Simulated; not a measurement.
# Infrared spectrum of SrGaSiH from first principles

SrGaSiH, trigonal, space group P3m1 (No. 156), with a = 4.109 Å and c = 4.768 Å. Zone-centre modes computed with LDA by linear response (a plane-wave cutoff of 420 eV and 12 × 12 × 8 k-points), at the computed lattice constants. Each line is drawn with a width of 8 cm⁻¹, chosen for the plot; the lines are those of transverse modes, and the longitudinal ones of polar modes lie higher.

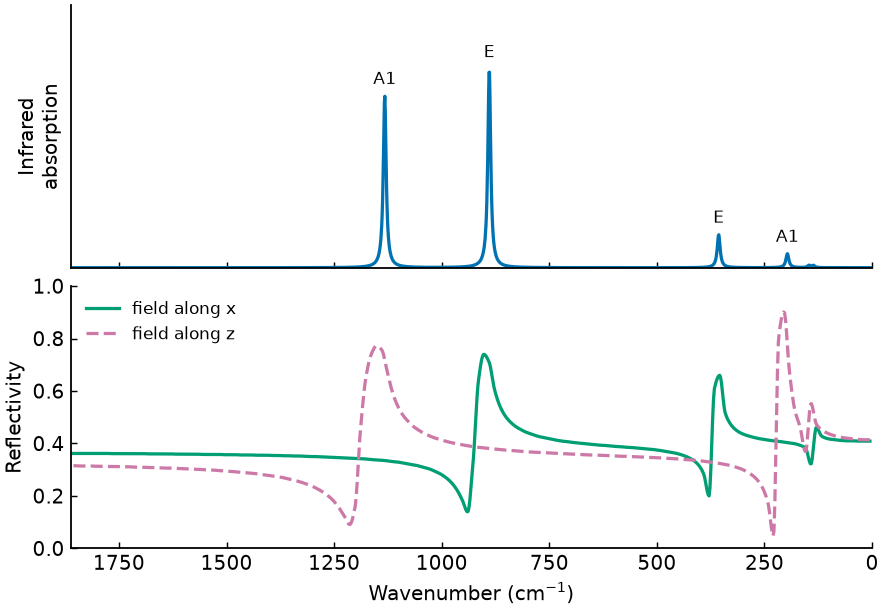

Of the 12 modes at the zone centre three are acoustic. The other 9 lie at six frequencies. The strongest infrared line is the E one at 889.5 cm⁻¹. The reflectivity treats each mode as an oscillator whose damping is assumed to be 2 % of its frequency.

The run (DFPT phonons, LDA, SrGaSiH, 4 atoms, k-mesh 12×12×8, cutoff 420 eV) took 2.7 min on 2 threads of Intel Xeon 6975P-C (Granite Rapids), shared host.
